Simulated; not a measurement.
# Li_Si in SiC (P6_3mc), charge −1, part 2 of 2

One charge state (−1) of a substitutional impurity in SiC (P6_3mc), run in a cell of 108 host atoms with 1 Si taken out and 1 Li put in.

Plane-wave PAW DFT, r2SCAN; relaxation and single points of a defect supercell at fixed charge in a uniform background.

So far: The structure; Relaxing the atoms, r2SCAN.

## 3. Single point

Level of this step: plane-wave PAW DFT, r2SCAN; single point of a charged defect supercell on the structure relaxed with r2SCAN; PAW set soft_1.

Defect states can disperse in a cell of this size, so the energy is taken again at a 2×2×2 shifted mesh, on the relaxed structure. This run also reports how far each state near the gap is spread, and the spin density at the nuclei.

The sampling is now a 2×2×2 shifted mesh.

qm1_M2.point/input.yaml

```yaml
crystal:
  checkpoint: "../qm1_M2.relax.run"
  host: checkpoint
total_charge: -1
basis:
  ecutwfc: 500
  xc_grid: 2
hamiltonian:
  xc: r2scan
  pseudopotentials: { kind: paw, paw: { folder: soft_1 } }
kpoints:
  mp_grid: { grid: [2, 2, 2], shift: [0.5, 0.5, 0.5] }
magnetization:
  spin_polarized: true
  initial_magnetization: 2
  spin_locking: { lock_magnetization: hard }
scf:
  occupations: { method: fermi_dirac, width: 0.01 }
  max_iter: 60
output:
  forces: true
  eigenvalues: true
  charged_corrections:
    epsilon: [7.09, 7.09, 7.35]
    static_epsilon: [10.43, 10.43, 10.95]
    defect_position: [0.666667, 0.666667, 0.499722]
  eigenstates: { localisation: true }
  populations: true
  efg: {}
  band_densities: [{ bands: [v1, v1] }, { bands: [c1, c1] }]
  write_density: true
  write_potential: true
  volumetric_format: npy
  elf: true
checkpoint:
  read: "../qm1_M2.relax.run"
  write: "../qm1_M2.point.run"
  compress: false
  write_wavefunctions: false
  write_every: 100000
```

Run with:

```
dft run input.yaml --threads 4 --pin off --max-ram 15073MiB --backend cpu --events-out ev --progress --plain --runs-dir out
```

Numbers of over 12 decimals in the logs are rounded to 6 here.

Output:

```text
[...]
crystal.checkpoint: the structure is that of <dir>, a `relax` run, at its step 8: its result, under r2scan at a charge of -1 e; 108 atoms read, 0 with a starting moment; crystal.structure_sha256 for this input is
[...]
Crystal: 108 atoms, lattice volume = 1116.095 Å³
Basis set: ecut = 500 eV, 28399 PW (Γ), exchange–correlation on 144×144×240 points (8 copies of the dense FFT grid, shifted against one another)
Bands: 325, of which v1, the nominal top of the filled ones, is band 216 counted from 1 (215 counted from 0)
Symmetry: 1 space group operations
[...]
k-points: 4 of 8 (time reversal used)
[...]
Stability of the state it starts from, as read at its close in the collinear treatment: not read, because the mixer in use, unlike msr1, does not test its closes by its own steps (another_mixer); its run was given moments
Starting moments: Σ|m| = 2 μB on 108 of 108 sites; this step starts from the density that it was given
[...]
SCF iter  16: F=-47682.580109 eV  HF=-47682.580109 eV  |F-HF|=3.71e-10  |Δ(HF+E_count)|=   6.37e-9  Δρ=3.82e-7 (↑3.47e-7 ↓3.82e-7)  dr2=4.32e-9  dr2_τ=3.57e-11  dr2_m=2.40e-10  M=2.000 μB ∫|m|=2.272 μB  ethr=6.94e-12  ⟨swp⟩=8.0  Hψ=13501  notcnv=0
SCF 1 converged in 16 iterations: F = -47682.580109 eV  dr2 = 4.32e-9
[...]
this state was not tested for a lower state beside it, because the mixer in use, unlike msr1, does not test its closes by its own steps (another_mixer; see scf.mixing.algorithm and scf.lower_state_search)
SCF converged after 16 iterations
Magnetization: 2.0000 μB (217.0000 up, 215.0000 down)
Absolute magnetization: 2.2767 μB (∫|ρ↑−ρ↓|, with the PAW one-centre terms)
[...]
Per-site moments (μB) at R_I (Å): [(-2.218529019939408e-5, 0.776193), (-0.000418515, 0.774746), (-0.000811068, 0.776476), [... 105 left out ...]
Free energy (F): -47682.580109 eV
[...]
Internal energy: -47682.580032 eV  (E = F + TS)
E sigma→0 (E₀):  -47682.580070 eV
Entropy (-TS):   -0.000077 eV (-0.001 meV/atom)
Fermi energy:    10.150464 (↑ 10.733515, ↓ 10.150464) eV
[...]
--- Forces (eV/Å), atoms counted from 1 ---
  atom   1  Si     0.04559776    -0.02289892     0.07182171
  atom   2  Si    -0.05148164     0.03482074    -0.00032895
  [... 2 atoms left out ...]
  atom   5  Si    -0.34854479     0.23625318    -0.37007981
  [... 23 atoms left out ...]
  atom  29  Si     0.23602200    -0.14010323    -0.15190822
  [... 21 atoms left out ...]
  atom  51  Si     0.01432907    -0.05166878     0.24054659
  [... 7 atoms left out ...]
  atom  59  C      0.20043769    -0.18534494     0.35429526
  [... 11 atoms left out ...]
  atom  71  C     -0.08664581     0.03416207    -0.03763241
  [... 17 atoms left out ...]
  atom  89  Si     0.22994917    -0.12847095    -0.14650425
  [... 9 atoms left out ...]
  atom  99  Si     0.02392231    -0.01037556     0.26640610
  [... 1 atom left out ...]
  atom 101  Li    -0.17373955     0.10502251    -0.38291101
  [... 2 atoms left out ...]
  atom 104  C     -0.04964924     0.04198543     0.18259039
  [... 2 atoms left out ...]
  atom 107  C      0.28378029    -0.11092509     0.33769211
  [... 1 atom left out ...]
  max |Σ_I F_I| component: 8.80e-2 eV/Å
--- PAW observables at the nuclei: V_zz in 10²¹ V/m², potentials from the cell's mean, atoms counted from 1 ---
  [... 8 lines on atoms farther from the defect left out ...]
  atom   5  Si V_zz =    -2.017613   η = 0.2575   by run symmetry: allowed
            electrostatic potential = -1361.651214 V   contact ρ = 12850.742165 e/Å³   contact ρ_s (e/Å³): all electrons -0.143643, valence -0.135850
  [... 46 lines on atoms farther from the defect left out ...]
  atom  29  Si V_zz =    -2.045673   η = 0.0569   by run symmetry: allowed
[...]
atom  51  Si V_zz =    -1.889084   η = 0.1229   by run symmetry: allowed
[...]
atom  59  C  V_zz =    +0.499767   η = 0.3524   by run symmetry: allowed
[...]
atom  71  C  V_zz =    +1.914930   η = 0.0802   by run symmetry: allowed
[...]
atom  89  Si V_zz =    -1.956198   η = 0.0942   by run symmetry: allowed
[...]
atom  99  Si V_zz =    -2.004011   η = 0.0517   by run symmetry: allowed
[...]
atom 101  Li V_zz =    +0.099972   η = 0.8527   by run symmetry: allowed
[...]
atom 104  C  V_zz =    +0.996665   η = 0.0337   by run symmetry: allowed
[...]
atom 107  C  V_zz =    +0.271364   η = 0.5342   by run symmetry: allowed
[...]
F Makov-Payne    = n/a  (the rows are of the electrons' constant alone; dft place-levels tells what screens the charge)
[...]
--- Band table (eV; the first three rows and the last of 8) ---
[...]
[... further k-points left out ...]
--- Löwdin populations: 108 sites ---
  site symbol       q [e]    m [muB]
     0     Si      2.9399    -0.0001
     1     Si      2.9386    -0.0011
  [... 2 atoms left out ...]
     4     Si      2.9444    -0.0161
  [... 23 atoms left out ...]
    28     Si      2.9503    -0.0120
  [... 21 atoms left out ...]
    50     Si      2.9567    -0.0124
  [... 7 atoms left out ...]
    58      C      5.0314     0.3540
  [... 11 atoms left out ...]
    70      C      4.9320     0.5596
  [... 17 atoms left out ...]
    88     Si      2.9504    -0.0133
  [... 9 atoms left out ...]
    98     Si      2.9558    -0.0113
  [... 1 atom left out ...]
   100     Li      2.2916    -0.0070
  [... 2 atoms left out ...]
   103      C      4.9877     0.4109
  [... 2 atoms left out ...]
   106      C      5.0484     0.3181
  [... 1 atom left out ...]
  spilling = 0.010362 (of n_electrons = 432.000000)
--- Band densities, each state counted as filled ---
  window                                       electrons  max residual (eV)  cut levels
  bands: [v1, v1]                    1.000000 + 1.000000             3.5e-4           0
  bands: [c1, c1]                    1.000000 + 1.000000             2.3e-4           0
```

Wall time 12 min (4 threads of Arm Neoverse V1, shared host); peak memory 9.2 GiB.

Under r2SCAN at a 2×2×2 shifted mesh the largest force component on this structure is 0.53 eV/Å, so it isn't at rest in these settings.

States next to the filling edge at the first k-point, on the run's own zero (eigenstates.tsv). The participation number counts the atoms that a state is spread over, of 108; bands count from 0.

```csv
spin,band,energy (eV),occupation,participation,largest share on,share
down,209,8.655,1.00,76.0,C59,0.03
down,210,8.721,1.00,72.8,C92,0.04
down,211,8.802,1.00,73.1,C56,0.03
down,212,8.921,1.00,77.8,C20,0.02
down,213,9.164,1.00,19.7,C107,0.12
down,214,9.579,1.00,9.8,C107,0.22
down,215,10.221,0.00,8.2,C104,0.30
down,216,10.424,0.00,6.7,C71,0.35
down,217,12.130,0.00,80.7,Si76,0.02
down,218,12.169,0.00,85.2,Si4,0.02
down,219,12.444,0.00,85.1,Si75,0.02
up,211,8.704,1.00,60.5,C20,0.04
up,212,8.820,1.00,71.9,C95,0.03
up,213,8.864,1.00,56.5,C104,0.06
up,214,9.019,1.00,26.5,C107,0.14
up,215,9.364,1.00,12.0,C71,0.20
up,216,9.456,1.00,9.2,C104,0.30
up,217,12.117,0.00,82.9,Si76,0.02
up,218,12.150,0.00,86.7,Si4,0.02
up,219,12.430,0.00,86.8,Si75,0.02
up,220,12.462,0.00,78.7,Si87,0.03
up,221,12.706,0.00,100.0,Si18,0.02
```

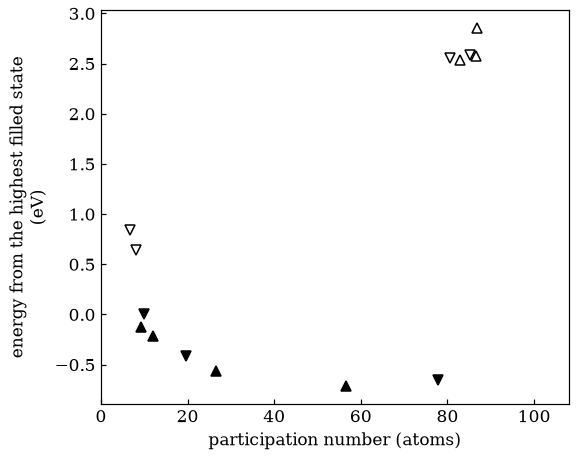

States next to the filling edge at the first k-point: energy against spread. Filled marks are occupied, open marks empty; triangles up and down are the spins.

Under r2SCAN at the first k-point of a 2×2×2 shifted mesh, the highest filled state is spin down, spread over 10 of 108 atoms, and the lowest empty one, 0.64 eV above it, is spin down, spread over 8 of 108 atoms.

Löwdin populations of the atoms near the centre, and their excess over far atoms of the same element, which can also hold differences between inequivalent host sites (the log counts sites from 0):

```csv
atom,distance from the centre (Å),electrons,excess
Li101,0.05,2.292,-
C107,2.02,5.048,0.067
C59,2.02,5.031,0.050
C104,2.08,4.988,0.006
C71,2.08,4.932,-0.049
Si29,3.04,2.950,0.001
Si89,3.04,2.950,0.001
Si51,3.06,2.957,0.007
```

The largest moments in the atoms' spheres: C71 0.29, C104 0.21, C59 0.18, C107 0.17, C47 0.06, C35 0.06 μB.

Contact couplings A = (2/3) μ0 ge μB gN μN ρs / (2S h), for each element's most abundant magnetic isotope:

```csv
atom,isotope,distance from the centre (Å),contact spin density (e/Å³),A (MHz)
C71,13C,2.08,0.439,36.5
C104,13C,2.08,0.366,30.5
C59,13C,2.02,0.286,23.8
C107,13C,2.02,0.247,20.6
Si65,29Si,3.09,-0.184,12.1
Si77,29Si,3.08,-0.182,12.0
Si63,29Si,3.09,-0.180,11.8
Si53,29Si,3.07,-0.156,10.3
Si5,29Si,3.06,-0.144,9.5
Si62,29Si,3.08,-0.134,8.8
```

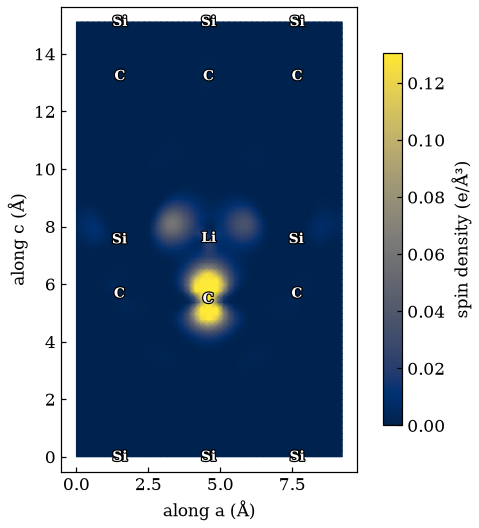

Spin density in the ac plane at fractional y = 0.667, through the centre, with atoms of Si and C and Li within 0.45 Å of it.

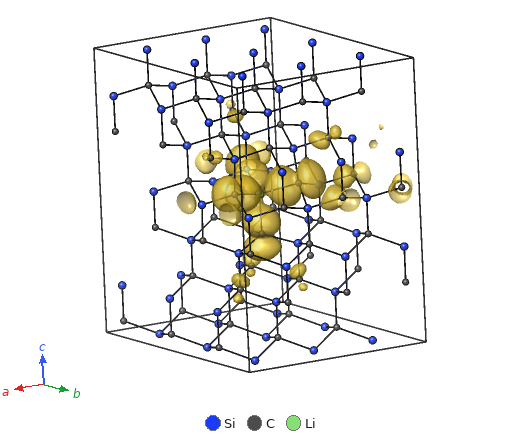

Surface of spin density = 0.015 e/Å³, which holds about 70 % of the integral of its size.

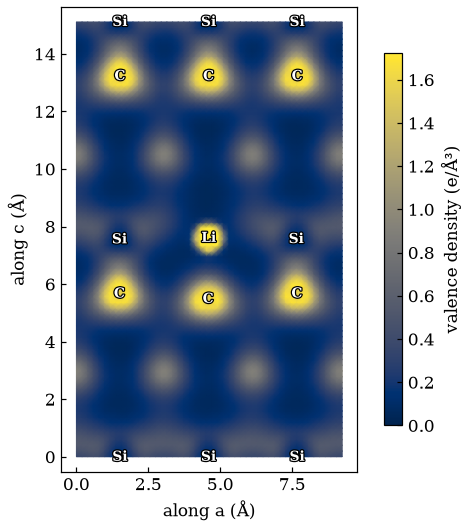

Valence density in the ac plane at fractional y = 0.667, through the centre, with atoms of Si and C and Li within 0.45 Å of it. It is the smooth field of the valence electrons, not physical close to the nuclei.

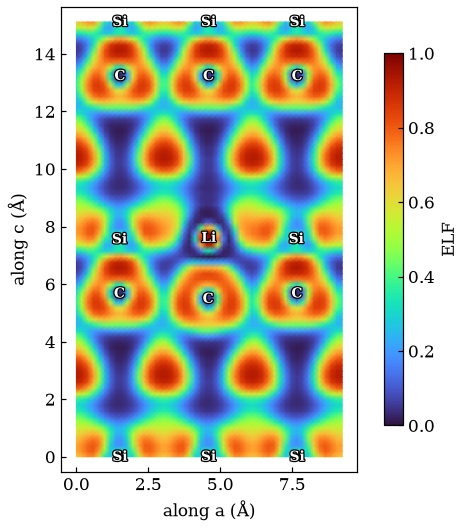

ELF in the ac plane at fractional y = 0.667, through the centre, with atoms of Si and C and Li within 0.45 Å of it. It is the smooth field of the valence electrons, not physical close to the nuclei.

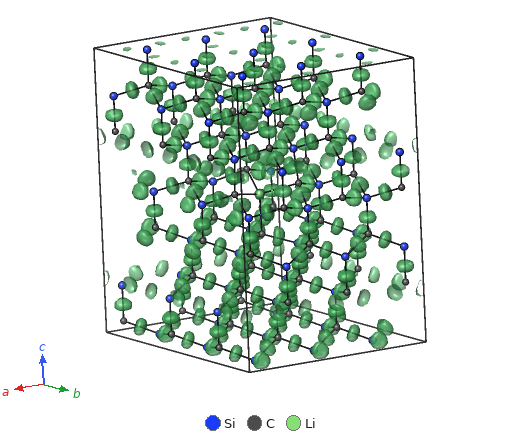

Surface of ELF = 0.85.

From the caveats of place-levels on the r2SCAN run of this state at a 2×2×2 shifted mesh, each cut to its opening words:

- charge −1 (2 μB): it parts from the run at its places by a charge that spreads by about 1.6 Å along one vector (1.4 Å or more is wide), by its potential at epsilon [7.09, 7.09, [...]
- charge −1 (2 μB): the host's ions (past the first shell or, of a walk that freed a part, those that it held) aren't shown at rest: they stand up to 0.035 Å off their sites, 0.65 [...]
- charge −1 (2 μB): its sublattices stand up to 0.0086 Å off the host's, which by the two runs' forces adds about +0.01 eV to its energy against the host's, and moves the band [...]
- charge −1 (2 μB): flagged: stability check not made

## 4. Summary of results

| Property | Result |
| --- | --- |
| charge | −1 |
| total moment | 2.00 μB, locked in the input |
| energy gained in the first finished relaxation of this state as set up | 4.56 eV, from the randomly displaced start |
| largest displacement from the ideal sites | 0.20 Å |
| neighbours of Li101 | C 1.99, C 2.00, C 2.08, C 2.13, Si 3.01, Si 3.01, Si 3.02, Si 3.03, Si 3.06, Si 3.06, Si 3.07 Å |
| correction by place-levels, image charge and alignment (r2SCAN) | 0.29 eV |
| move of Li101 off its site | 0.05 Å |
| highest filled state at the first k-point | spin down, spread over 10 of 108 atoms |
| lowest empty state at the first k-point | 0.64 eV above it, spin down, spread over 8 of 108 atoms |
| largest moment in an atom's sphere | 0.29 μB on C71 |

What this shows: At charge −1 the cell relaxes by 4.56 eV from its start (a figure that depends in part on that start) in its first finished relaxation; after the last one (r2SCAN) atoms stand up to 0.20 Å from the ideal sites; at the first k-point the highest filled state is spread over 10 of 108 atoms and the lowest empty one lies 0.64 eV above it. place-levels (r2SCAN) holds charge −1 at 2 μB (lowest) and 0 μB (0.32 eV over the lowest), and puts (0/−1) at 0.80 eV and (−1/−2) at 1.31 eV above the valence top, with a gap of 2.37 eV. The energy fell by 4.559 eV from the randomly displaced start; against the sites as typed, C71 ends farthest off, by 0.20 Å, once the mean shift is taken out. Against a neutral run at the same places, place-levels reads the difference in charge as wide (1.58 Å where it is widest against the cell, wide from 1.39 Å); the carrier so read can be that of either run. What this leaves open: r2SCAN makes the gap too small and tends to spread out bound carriers; force components of up to 0.53 eV/Å remain in a run at the final settings.

[Logs are printed without paths, hosts, clocks, repeated set-up lines and the standing remarks that a program may print on its own settings, such as how far it seeks lower states.]

[Hosts, paths, dates, database ids (printed as entryN), source tags and the programs' standing remarks are cut or masked in the printed files.]

[A defect's name tells the site on which it was built; relaxed atoms can leave that site.]

[For some hosts the program warned that the k-mesh of the response run may be too coarse for force constants and the static dielectric constant; such warnings are not shown here.]
